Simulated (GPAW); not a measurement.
Two runs on KBr (Fm-3m).

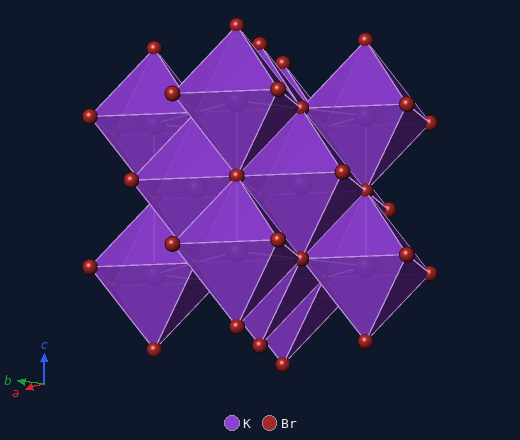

The structure (potassium purple, bromine red). Some periodic images of atoms are drawn too.

The structure is cubic, space group Fm-3m (No. 225). The conventional cell has a = 6.600 Å, b = 6.600 Å, c = 6.600 Å, α = 90.00°, β = 90.00°, γ = 90.00°. K has 6 Br at 3.30 Å nearest. Nearest to Br lie 6 K at 3.30 Å. Farther neighbours and most contacts between anions are not listed.

```xyz
2
Lattice="0.0000 3.3000 3.3000 3.3000 0.0000 3.3000 3.3000 3.3000 0.0000" Properties=species:S:1:pos:R:3 pbc="T T T"
K     0.0000    0.0000    0.0000
Br    3.3000    3.3000    3.3000
```

The cell and positions come from the Crystallography Open Database and are kept as given unless a step says otherwise.

The first (GPAW, G0W0 on PBE, PAW, 4×4×4 mesh, 496 bands, screening to 210 eV, Godby-Needs plasmon pole) moved the gap on the mesh from 4.44 eV to 7.04 eV.

Q: What gap does the second give (GPAW, one-shot HSE06 on PBE, PAW, 4×4×4 mesh, static)?

5.53 eV, that is −1.51 eV from the first. A hybrid holds a fixed share of exchange, and no screening is computed.

Measured cost of this study's runs, whether or not they are used above (GPAW, KBr, 2 atoms, cutoff 450 eV), all on 8 MPI ranks of Arm Neoverse V1, shared host:

| run | level | k-mesh | bands | screening cutoff | frequencies | wall time |
| --- | --- | --- | --- | --- | --- | --- |
| SCF | PBE | 6×6×6 | – | – | – | 8.8 s |
| states at fixed density | PBE | 4×4×4 | 1078 | – | – | 18 s |
| G0W0 | PBE | 4×4×4 | 496 | 210 eV | plasmon pole | 8.6 min |
| hybrid levels | HSE06 on PBE | 4×4×4 | – | – | – | 12 s |

Each time is that of one step. Some steps read the files of earlier runs, which need not all be listed here.

[Paths, hosts, dates, memory and timing lines, banners, echoed tables and standing remarks are left out of the program output.]

[Logs are printed without paths, hosts, clocks, repeated set-up lines and the standing remarks that a program may print on its own settings, such as how far it seeks lower states.]

[Runs of the session that timed out or met a known fault of the program may be left out.]

[Hosts, paths, dates, database ids (printed as entryN), source tags and the programs' standing remarks are cut or masked in the printed files.]
